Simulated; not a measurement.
**AlN (F-43m): F_i (void), q = −1**

Aim: the structure, spin and electronic states of F_i (void) in AlN (F-43m) with charge −1. The model is a cell of 54 host atoms with 1 F put in.

Method: plane-wave PAW DFT, r2SCAN; relaxation and single points of a defect supercell at fixed charge in a uniform background.

## (1) The structure

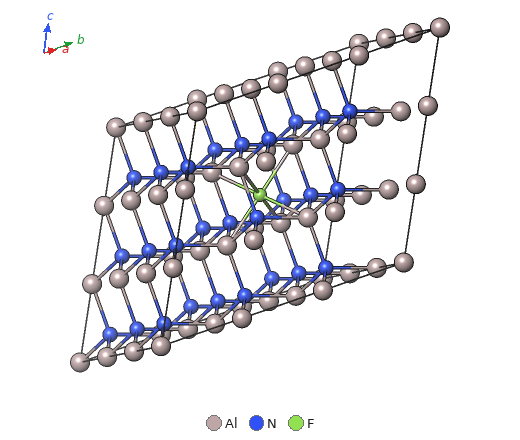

The starting structure, seen slightly off an axis (aluminium light grey, nitrogen blue, fluorine green). Bonds to atoms that aren't drawn are left out. Some periodic images of atoms are drawn too.

The cell holds 55 atoms: 27 Al, 27 N and 1 F. Cell: a = 9.269 Å, b = 9.269 Å, c = 9.269 Å, α = 60.0°, β = 60.0°, γ = 60.0°. It derives from AlN (space group F-43m). Nearest the centre at fractional (0.167, 0.833, 0.833): F55 at 0.00 Å, N18 at 1.89 Å, N36 at 1.89 Å, N14 at 1.89 Å, N6 at 1.89 Å, Al35 at 2.18 Å, Al31 at 2.18 Å, Al23 at 2.18 Å. The cell carries charge −1.

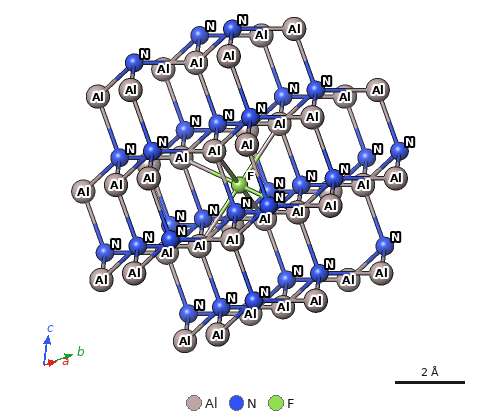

The atoms within 5 Å of the centre.

Coordinates:

```xyz
55
Lattice="0.0000 6.5542 6.5542 6.5542 0.0000 6.5542 6.5542 6.5542 0.0000" Properties=species:S:1:pos:R:3 pbc="T T T"
Al    0.0000    0.0000    0.0000
N     1.0924    1.0924    1.0924
Al    2.1847    2.1847    0.0000
N     3.2771    3.2771    1.0924
Al    4.3695    4.3695    0.0000
N     5.4618    5.4618    1.0924
Al    2.1847    0.0000    2.1847
N     3.2771    1.0924    3.2771
Al    4.3695    2.1847    2.1847
N     5.4618    3.2771    3.2771
Al    6.5542    4.3695    2.1847
N     7.6466    5.4618    3.2771
Al    4.3695    0.0000    4.3695
N     5.4618    1.0924    5.4618
Al    6.5542    2.1847    4.3695
N     7.6466    3.2771    5.4618
Al    8.7389    4.3695    4.3695
N     9.8313    5.4618    5.4618
Al    0.0000    2.1847    2.1847
N     1.0924    3.2771    3.2771
Al    2.1847    4.3695    2.1847
N     3.2771    5.4618    3.2771
Al    4.3695    6.5542    2.1847
N     5.4618    7.6466    3.2771
Al    2.1847    2.1847    4.3695
N     3.2771    3.2771    5.4618
Al    4.3695    4.3695    4.3695
N     5.4618    5.4618    5.4618
Al    6.5542    6.5542    4.3695
N     7.6466    7.6466    5.4618
Al    4.3695    2.1847    6.5542
N     5.4618    3.2771    7.6466
Al    6.5542    4.3695    6.5542
N     7.6466    5.4618    7.6466
Al    8.7389    6.5542    6.5542
N     9.8313    7.6466    7.6466
Al    0.0000    4.3695    4.3695
N     1.0924    5.4618    5.4618
Al    2.1847    6.5542    4.3695
N     3.2771    7.6466    5.4618
Al    4.3695    8.7389    4.3695
N     5.4618    9.8313    5.4618
Al    2.1847    4.3695    6.5542
N     3.2771    5.4618    7.6466
Al    4.3695    6.5542    6.5542
N     5.4618    7.6466    7.6466
Al    6.5542    8.7389    6.5542
N     7.6466    9.8313    7.6466
Al    4.3695    4.3695    8.7389
N     5.4618    5.4618    9.8313
Al    6.5542    6.5542    8.7389
N     7.6466    7.6466    9.8313
Al    8.7389    8.7389    8.7389
N     9.8313    9.8313    9.8313
F    10.9236    6.5542    6.5542
```

Screening for the image-charge correction: ε∞ = 4.64, ε0 = 8.51, computed on the host (DFPT, PBEsol, on the r2SCAN cell), and a cell off the functional's own equilibrium shifts the ionic part.

The cell's shortest repeat is 9.3 Å.

## (2) Relaxing the atoms, r2SCAN

Each atom starts 0.05 Å or so off its site in a random direction: a symmetric start keeps its symmetry, and would miss off-centre moves and Jahn–Teller distortions. Forces are taken at one point at (¼, ¼, ¼). The cell holds 1 electron more than the neutral one, with a uniform background that keeps it neutral on the whole.

Contents of qm1.relax/input.yaml:

```yaml
crystal:
  lattice:
    - [0.0, 2.18472995, 2.18472995]
    - [2.18472995, 0.0, 2.18472995]
    - [2.18472995, 2.18472995, 0.0]
  atoms:
    - { symbol: Al, position: [0.0, 0.0, 0.0] }
    - { symbol: "N", position: [0.25, 0.25, 0.25] }
  supercell: [3, 3, 3]
  defects:
    - { interstitial: { symbol: F, position: [0.166667, 0.833333, 0.833333] } }
total_charge: -1
basis:
  ecutwfc: 500
  xc_grid: 2
hamiltonian:
  xc: r2scan
  pseudopotentials: { kind: paw, paw: { folder: soft_1 } }
kpoints:
  mp_grid: { grid: [1, 1, 1], shift: [0.25, 0.25, 0.25] }
scf:
  occupations: { method: fixed }
  max_iter: 80
output:
  forces: true
  charged_corrections: { epsilon: 4.64, static_epsilon: 8.51 }
relax:
  f_tol: 0.02
  max_steps: 80
  random_displacement: { amplitude: 0.05, seed: 7179 }
checkpoint:
  write: "../qm1.relax.run"
  compress: false
  write_wavefunctions: true
  write_every: 100000
```

Launch:

```bash
$ dft run input.yaml --threads 4 --pin off --max-ram 7536MiB --backend cpu --events-out ev --progress --plain --runs-dir out
```

Numbers of over 12 decimals in the logs are rounded to 6 here.

The program printed:

```text
[... repeated set-up lines and file paths are left out, and long positions are rounded to six places ...]
Engine: dft, aarch64-unknown-linux-gnu
Pseudopotentials: kind: paw
Pseudopotential: Al, paw, valence charge 3, recommended cutoff 500 eV (meta_gga), soft_1/Al.paw
Pseudopotential: N, paw, valence charge 5, recommended cutoff 500 eV (meta_gga), soft_1/N.paw
Pseudopotential: F, paw, valence charge 7, recommended cutoff 500 eV (meta_gga), soft_1/F.paw
Functional definition: r2SCAN
  parameter k0 = 0.174
  parameter k1 = 0.065
  parameter a1 = 4.9479
  exchange = r2scan_x(k0 = k0, k1 = k1, a1 = a1)
  correlation = r2scan_c
Crystal: 55 atoms, lattice volume = 563.102 Å³
Basis set: ecut = 500 eV, 14331 PW (Γ), exchange–correlation on 144×144×144 points (8 copies of the dense FFT grid, shifted against one another)
Bands: 167, of which v1, the nominal top of the filled ones, is band 112 counted from 1 (111 counted from 0)
Symmetry: 1 space group operations
k-points: 1
Non-local potential: Al, projectors of the file, l = 0: 2, l = 1: 2, l = 2: 1
Non-local potential: N, projectors of the file, l = 0: 2, l = 1: 2, l = 2: 1
Non-local potential: F, projectors of the file, l = 0: 2, l = 1: 2, l = 2: 1
PAW form: soft (Blöchl's): semilocal exchange-correlation on the pseudo side does not see the compensation charge
PAW frozen core: Al, regenerated for the run's functional (the file was generated under x = pbe(κ = 0.804, μ = 0.219515), c = pbe(β = 0.066725))
PAW frozen core: N, regenerated for the run's functional (the file was generated under x = pbe(κ = 0.804, μ = 0.219515), c = pbe(β = 0.066725))
PAW frozen core: F, regenerated for the run's functional (the file was generated under x = pbe(κ = 0.804, μ = 0.219515), c = pbe(β = 0.066725))
PAW one-centre angular grid: Al, 302 points (default); XC on 160 Gauss nodes
PAW one-centre angular grid: N, 302 points (default); XC on 160 Gauss nodes
PAW one-centre angular grid: F, 302 points (default); XC on 160 Gauss nodes
Initial density: superposition of atomic densities (chi_scale 0.1, normalization cell, long waves kept (reshape's long-wave potential 0.62 eV rms))
Initial wavefunctions: pseudopotential atomic-orbital guess
Functional: x = r2scan, c = r2scan; τ floored in thin density (d = 2e-4 eV/Å³)
SCF iter   1: F=—  HF=-25899.367635 eV  |F-HF|=—  |Δ(HF+E_count)|=         —  Δρ=2.10e-1  dr2=3.87e2  dr2_τ=2.00e1  ethr=3.10e-3  ⟨swp⟩=5.0  Hψ=555  notcnv=0  defer=52
preconditioner: auto → Resta (q_TF=auto, 2.340 Å⁻¹)  ε∞=3.4  [insulator: Δε(μ)=0.051 eV  Ē_g=15.228 eV  n_scr=112 (ndim 8)  ℏωp=23.4 eV  f_vac=0.000  ε∞_Penn≈3.4]
SCF iter   2: F=—  HF=-25879.962874 eV  |F-HF|=—  |Δ(HF+E_count)|=    1.94e1  Δρ=1.43e-1  dr2=8.39e1  dr2_τ=1.12e1  ethr=3.10e-3  ⟨swp⟩=5.0  Hψ=524  notcnv=0  defer=51
SCF iter   3: F=—  HF=-25859.095377 eV  |F-HF|=—  |Δ(HF+E_count)|=    2.09e1  Δρ=6.59e-2  dr2=2.25e1  dr2_τ=7.61e-1  ethr=3.10e-3  ⟨swp⟩=4.0  Hψ=411  notcnv=0  defer=51
SCF iter   4: F=—  HF=-25856.074554 eV  |F-HF|=—  |Δ(HF+E_count)|=    3.02e0  Δρ=3.84e-2  dr2=6.51e0  dr2_τ=3.63e-1  ethr=3.10e-3  ⟨swp⟩=4.0  Hψ=414  notcnv=0  defer=51
SCF iter   5: F=—  HF=-25855.355535 eV  |F-HF|=—  |Δ(HF+E_count)|=   7.19e-1  Δρ=1.30e-2  dr2=9.49e-1  dr2_τ=7.72e-2  ethr=2.91e-3  ⟨swp⟩=2.0  Hψ=291  notcnv=0  defer=51
SCF iter   6: F=—  HF=-25855.161418 eV  |F-HF|=—  |Δ(HF+E_count)|=   1.94e-1  Δρ=6.27e-3  dr2=2.28e-1  dr2_τ=7.81e-3  ethr=4.24e-4  ⟨swp⟩=2.0  Hψ=181  notcnv=0  defer=52
SCF iter   7: F=—  HF=-25855.116921 eV  |F-HF|=—  |Δ(HF+E_count)|=   4.45e-2  Δρ=2.53e-3  dr2=3.16e-2  dr2_τ=1.14e-3  ethr=1.02e-4  ⟨swp⟩=2.0  Hψ=230  notcnv=0  defer=53
SCF iter   8: F=—  HF=-25855.110292 eV  |F-HF|=—  |Δ(HF+E_count)|=   6.63e-3  Δρ=4.22e-4  dr2=1.33e-3  dr2_τ=5.85e-5  ethr=1.41e-5  ⟨swp⟩=2.0  Hψ=289  notcnv=0  defer=53
SCF iter   9: F=—  HF=-25855.109822 eV  |F-HF|=—  |Δ(HF+E_count)|=   4.70e-4  Δρ=8.94e-5  dr2=5.10e-5  dr2_τ=2.37e-6  ethr=5.93e-7  ⟨swp⟩=2.0  Hψ=228  notcnv=0  defer=52
SCF iter  10: F=-25855.109814 eV  HF=-25855.109818 eV  |F-HF|=3.64e-6  |Δ(HF+E_count)|=   4.48e-6  Δρ=3.18e-5  dr2=5.01e-6  dr2_τ=7.94e-7  ethr=4.46e-9  ⟨swp⟩=5.0  Hψ=482  notcnv=0
SCF 1 converged in 10 iterations: F = -25855.109814 eV  dr2 = 5.01e-6
  greatest PAW one-centre occupation: 0.955 electrons in one spin orbital (limit 2), on the F atom at site 54 (counted from 0), in its partial waves of l = 0
relax step   1: F+E_penalty+E_count = -25855.10981415 eV  Δ(F+E_penalty+E_count) = +0.000e0 eV  max|allowed force component| = 6.384e0 eV/Å  Δτ_max = 0.0000 Å  (10 SCF iters, dr2 threshold 1.00e-5 eV, accepted)
[... the SCF cycles and remarks between the steps are left out from here to the last step ...]
relax step   2: F+E_penalty+E_count = -25859.52315260 eV  Δ(F+E_penalty+E_count) = -4.413e0 eV  max|allowed force component| = 2.098e0 eV/Å  Δτ_max = 0.1994 Å  (6 SCF iters, dr2 threshold 1.00e-4 eV, accepted)
relax step   3: F+E_penalty+E_count = -25860.20781983 eV  Δ(F+E_penalty+E_count) = -6.847e-1 eV  max|allowed force component| = 8.287e-1 eV/Å  Δτ_max = 0.2000 Å  (6 SCF iters, dr2 threshold 1.00e-4 eV, accepted)
relax step   4: F+E_penalty+E_count = -25860.41073808 eV  Δ(F+E_penalty+E_count) = -2.029e-1 eV  max|allowed force component| = 5.799e-1 eV/Å  Δτ_max = 0.0683 Å  (5 SCF iters, dr2 threshold 7.42e-5 eV, accepted)
relax step   5: F+E_penalty+E_count = -25860.73880398 eV  Δ(F+E_penalty+E_count) = -3.281e-1 eV  max|allowed force component| = 1.237e0 eV/Å  Δτ_max = 0.2000 Å  (6 SCF iters, dr2 threshold 5.24e-5 eV, accepted)
relax step   6: F+E_penalty+E_count = -25861.11142146 eV  Δ(F+E_penalty+E_count) = -3.726e-1 eV  max|allowed force component| = 1.612e0 eV/Å  Δτ_max = 0.1951 Å  (6 SCF iters, dr2 threshold 1.00e-4 eV, accepted)
relax step   7: F+E_penalty+E_count = -25861.64554162 eV  Δ(F+E_penalty+E_count) = -5.341e-1 eV  max|allowed force component| = 1.696e0 eV/Å  Δτ_max = 0.1950 Å  (5 SCF iters, dr2 threshold 1.00e-4 eV, accepted)
relax step   8: F+E_penalty+E_count = -25862.20372369 eV  Δ(F+E_penalty+E_count) = -5.582e-1 eV  max|allowed force component| = 1.744e0 eV/Å  Δτ_max = 0.1950 Å  (5 SCF iters, dr2 threshold 1.00e-4 eV, accepted)
relax step   9: F+E_penalty+E_count = -25862.78879842 eV  Δ(F+E_penalty+E_count) = -5.851e-1 eV  max|allowed force component| = 1.583e0 eV/Å  Δτ_max = 0.1950 Å  (5 SCF iters, dr2 threshold 1.00e-4 eV, accepted)
relax step  10: F+E_penalty+E_count = -25863.45918720 eV  Δ(F+E_penalty+E_count) = -6.704e-1 eV  max|allowed force component| = 1.246e0 eV/Å  Δτ_max = 0.1960 Å  (6 SCF iters, dr2 threshold 1.00e-4 eV, accepted)
relax step  11: F+E_penalty+E_count = -25863.97556543 eV  Δ(F+E_penalty+E_count) = -5.164e-1 eV  max|allowed force component| = 8.642e-1 eV/Å  Δτ_max = 0.2000 Å  (6 SCF iters, dr2 threshold 1.00e-4 eV, accepted)
relax step  12: F+E_penalty+E_count = -25864.25446741 eV  Δ(F+E_penalty+E_count) = -2.789e-1 eV  max|allowed force component| = 1.064e-1 eV/Å  Δτ_max = 0.2000 Å  (6 SCF iters, dr2 threshold 1.00e-4 eV, accepted)
relax step  13: F+E_penalty+E_count = -25864.18570683 eV  Δ(F+E_penalty+E_count) = +6.876e-2 eV  max|allowed force component| = 2.182e-1 eV/Å  Δτ_max = 0.0217 Å  (6 SCF iters, dr2 threshold 7.08e-7 eV, rejected (line search))
relax step  14: F+E_penalty+E_count = -25864.25667000 eV  Δ(F+E_penalty+E_count) = -2.203e-3 eV  max|allowed force component| = 3.566e-2 eV/Å  Δτ_max = 0.0108 Å  (6 SCF iters, accepted)
relax step  15: F+E_penalty+E_count = -25864.25746618 eV  Δ(F+E_penalty+E_count) = -7.962e-4 eV  max|allowed force component| = 2.221e-2 eV/Å  Δτ_max = 0.0080 Å  (6 SCF iters, accepted)
SCF iter   1: F=—  HF=-25864.257904 eV  |F-HF|=—  |Δ(HF+E_count)|=         —  Δρ=1.42e-4  dr2=1.25e-4  dr2_τ=4.43e-4  ethr=6.36e-7  ⟨swp⟩=4.0  Hψ=332  notcnv=0  defer=53
SCF iter   2: F=—  HF=-25864.257879 eV  |F-HF|=—  |Δ(HF+E_count)|=   2.53e-5  Δρ=8.17e-5  dr2=3.94e-5  dr2_τ=7.66e-7  ethr=5.58e-8  ⟨swp⟩=2.0  Hψ=265  notcnv=0  defer=51
SCF iter   3: F=—  HF=-25864.257626 eV  |F-HF|=—  |Δ(HF+E_count)|=   2.53e-4  Δρ=2.33e-5  dr2=2.39e-6  dr2_τ=5.70e-7  ethr=1.76e-8  ⟨swp⟩=2.0  Hψ=211  notcnv=0  defer=51
SCF iter   4: F=—  HF=-25864.257626 eV  |F-HF|=—  |Δ(HF+E_count)|=   8.75e-8  Δρ=7.34e-6  dr2=1.90e-7  dr2_τ=1.56e-8  ethr=1.07e-9  ⟨swp⟩=2.0  Hψ=226  notcnv=0  defer=51
SCF iter   5: F=-25864.257626 eV  HF=-25864.257626 eV  |F-HF|=3.61e-9  |Δ(HF+E_count)|=   1.08e-7  Δρ=1.71e-6  dr2=1.75e-8  dr2_τ=2.01e-9  ethr=4.46e-11  ⟨swp⟩=4.0  Hψ=396  notcnv=0
SCF 16 converged in 5 iterations: F = -25864.257626 eV  dr2 = 1.75e-8
relax step  16: F+E_penalty+E_count = -25864.25762607 eV  Δ(F+E_penalty+E_count) = -1.599e-4 eV  max|allowed force component| = 6.248e-3 eV/Å  Δτ_max = 0.0023 Å  (5 SCF iters, accepted)
NSCF: frozen V_eff on 1 k-points
the band table was solved once a step of the walk had ended and its energy, with any forces and stress, was formed, with the checks that follow a solve (976 applications of the Hamiltonian). They found nothing against the state; [...]
iter 1 solved again at ethr=7.80e-12 eV; its pass at ethr=3.10e-3 eV (dr2=1.75e-8 eV) is discarded
SCF iter   1: F=—  HF=-25864.257626 eV  |F-HF|=—  |Δ(HF+E_count)|=         —  Δρ=1.71e-6  dr2=1.75e-8  dr2_τ=2.00e-9  ethr=7.80e-12  ⟨swp⟩=1.0  Hψ=467  notcnv=0
SCF iter   2: F=-25864.257626 eV  HF=-25864.257626 eV  |F-HF|=7.82e-10  |Δ(HF+E_count)|=  8.11e-10  Δρ=8.85e-7  dr2=4.70e-9  dr2_τ=2.23e-10  ethr=7.80e-12  ⟨swp⟩=3.0  Hψ=327  notcnv=0
SCF 17 converged in 2 iterations: F = -25864.257626 eV  dr2 = 4.70e-9
NSCF: frozen V_eff on 1 k-points
the band table was solved once a step of the walk had ended and its energy, with any forces and stress, was formed, with the checks that follow a solve (651 applications of the Hamiltonian). They found nothing against the state; [...]
SCF converged after 2 iterations
Free energy (F): -25864.257626 eV
Harris-Foulkes:  -25864.257626 eV  (|F-HF|=7.82e-10)
Internal energy: -25864.257626 eV  (E = F + TS)
E sigma→0 (E₀):  -25864.257626 eV
Fermi energy:    7.007327 eV
--- Per-component energies (eV) ---
  E_band       = 317.583427
  E_kinetic    = 4500.077071
  E_local      = -6493.037883  (includes V_loc(G=0)·N_el)
  E_nonlocal   = 1266.847266
  E_hartree    = 2462.907588
  E_xc         = -2690.709030
  E_vxc        = -3314.001073  (∫ρ·V_xc dr)
  E_paw        = -16546.707422  (= ΣΔE_a)
  E_vpaw       = -746.288165  (= ΣTr[D̂ρ^β])
  E_aug_tail   = 0.000198  (compensation charges beyond the density's cutoff)
  E_vtau       = 178.170811  (kinetic-family band-sum trace: ∫τ·v_τ [+ j·A + Jᵃ·Aᵃ] dr)
  E_ewald      = -8361.182855
  E_core_change = -2.452560  (= ΣΔE_core)
  E_smearing   = -0.000000  (= −TS)
  E_closure    = 0.000000  (closes the sum)
  E_deformation_potential = -17.358023  (in the stress; not in F)
  Σ components = -25864.257626   (vs F -25864.257626, Δ=0.00e0)
--- Forces (eV/Å), atoms counted from 1 ---
  atom   1  Al     0.00400773    -0.00176650     0.00235952
  atom   2  N     -0.00045256     0.00164454    -0.00071535
  [... 2 atoms left out ...]
  atom   5  Al     0.00208133    -0.00276288     0.00147919
  atom   6  N      0.00033765    -0.00114894    -0.00091327
  [... 6 atoms left out ...]
  atom  13  Al    -0.00236733     0.00478259    -0.00317216
  atom  14  N      0.00006463    -0.00247535     0.00149014
  [... 3 atoms left out ...]
  atom  18  N      0.00529226    -0.00486355     0.00371071
  [... 4 atoms left out ...]
  atom  23  Al     0.00297014    -0.00151562     0.00188997
  [... 7 atoms left out ...]
  atom  31  Al    -0.00535230     0.00242226    -0.00533031
  [... 3 atoms left out ...]
  atom  35  Al    -0.00225606     0.00534169    -0.00307717
  atom  36  N      0.00241616    -0.00165990    -0.00218872
  [... 18 atoms left out ...]
  atom  55  F      0.00441864     0.00168466     0.00460255
  max |Σ_I F_I| component: 4.79e-2 eV/Å
--- Charged-cell corrections in eV (Makov–Payne, q = -1.000 e, ε = 8.510) ---
  F (periodic)     = -25864.257626  (uncorrected; the corrections below are reported, never added to it)
  E_corr1          = +0.295917  (monopole, q²α_M/2εL)
  F Makov-Payne    = -25863.961709  (F + E_corr1; no measured alignment; for a localised charge, not one spread in a band: unchecked)
  no potential alignment in this run, which stands beside a crystal: run the host's input off dft write-host-input, and read the two finished runs by dft place-levels (neither reads a slab, a wire or a sheet, whose cell leaves a vacuum)
--- Band table (eV) ---
  k-point 0: bands = ["-19.7817", "-8.7548", "-8.0321", "-7.6504", [... 159 left out ...] "18.7516", "18.9659", "18.9659", "19.2724"]
--- Relaxed structure (16 steps of the walk, 15 accepted, 0 SCFs on fresh bases) ---
  F+E_penalty+E_count = -25864.25762607 eV   max|allowed force component| = 6.248e-3 eV/Å
  atoms:
    - { symbol: Al, position: [-0.002503, 0.006086, -0.001447] }
    - { symbol: N, position: [0.082534, 0.088356, 0.080613] }
    [... 2 atoms left out ...]
    - { symbol: Al, position: [-0.002459, 0.006149, 0.662729] }
    - { symbol: N, position: [0.082241, 0.088706, 0.747434] }
    [... 6 atoms left out ...]
    - { symbol: Al, position: [0.002226, 0.670381, -0.003856] }
    - { symbol: N, position: [0.073554, 0.763753, 0.089581] }
    [... 3 atoms left out ...]
    - { symbol: N, position: [0.073600, 0.763814, 0.738745] }
    [... 4 atoms left out ...]
    - { symbol: Al, position: [0.333356, 0.006097, 0.662684] }
    [... 7 atoms left out ...]
    - { symbol: Al, position: [0.330950, 0.670323, -0.003911] }
    [... 3 atoms left out ...]
    - { symbol: Al, position: [0.330996, 0.670364, 0.667406] }
    - { symbol: N, position: [0.424445, 0.763758, 0.738693] }
    [... 18 atoms left out ...]
    - { symbol: F, position: [0.248908, 0.588211, 0.914087] }
```

Run time: 2.5 min. Hardware: 4 threads of Arm Neoverse V1, shared host; peak memory 1.2 GiB.

Step by step:

```tsv
step	energy less that of the first step (eV)	largest force component (eV/Å)
1	0.0000	6.3843
2	-4.4133	2.0985
3	-5.0980	0.8287
4	-5.3009	0.5799
5	-5.6290	1.2366
6	-6.0016	1.6117
7	-6.5357	1.6964
8	-7.0939	1.7440
9	-7.6790	1.5832
10	-8.3494	1.2464
11	-8.8658	0.8642
12	-9.1447	0.1064
13	-9.0759	0.2182
14	-9.1469	0.0357
15	-9.1477	0.0222
16	-9.1478	0.0062
```

Relaxation step 13 was tried and not accepted.

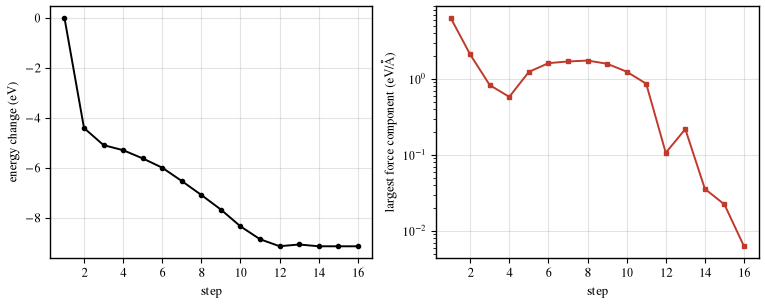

Energy and largest force along the relaxation.

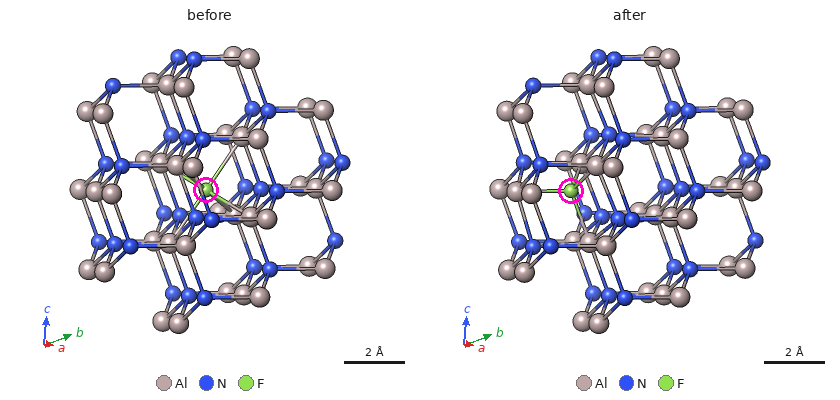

Before and after: the atoms that start within 5 Å of the centre. F55, which moves most, is ringed if it is among them.

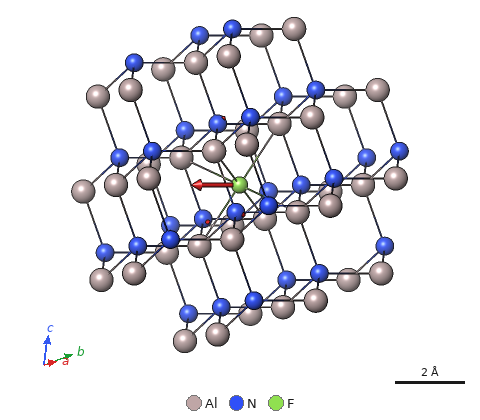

Displacements in the relaxation from the typed sites near the centre, scaled, the mean shift taken out; the longest in the cell stands for 1.86 Å.

The atoms that moved most (Å, from the sites as typed, ahead of the random displacement, the mean shift of all atoms taken out):

```tsv
atom	dx	dy	dz	length
F55	-1.073	1.073	-1.073	1.858
N36	0.021	-0.019	0.136	0.139
N14	0.136	-0.019	0.021	0.139
N18	0.021	-0.133	0.022	0.137
N26	0.021	0.096	0.021	0.101
N30	-0.094	-0.018	0.022	0.098
N8	0.021	-0.018	-0.094	0.098
Al25	0.033	-0.036	0.034	0.060
```

The largest force component ends at 0.0062 eV/Å, within the tolerance of 0.02 eV/Å. The energy fell by 9.15 eV, counted from the randomly displaced start.

Neighbours of F55 at the end:

```tsv
atom	distance (Å)
Al31	1.863
Al25	1.867
Al35	1.867
Al13	1.867
N8	2.298
N18	2.298
N30	2.298
N14	2.301
N26	2.301
N36	2.301
```

(Continued in part 2 of 2.)

[Logs are printed without paths, hosts, clocks, repeated set-up lines and the standing remarks that a program may print on its own settings, such as how far it seeks lower states.]

[Hosts, paths, dates, database ids (printed as entryN), source tags and the programs' standing remarks are cut or masked in the printed files.]

[A defect's name tells the site on which it was built; relaxed atoms can leave that site.]

[For some hosts the program warned that the k-mesh of the response run may be too coarse for force constants and the static dielectric constant; such warnings are not shown here.]
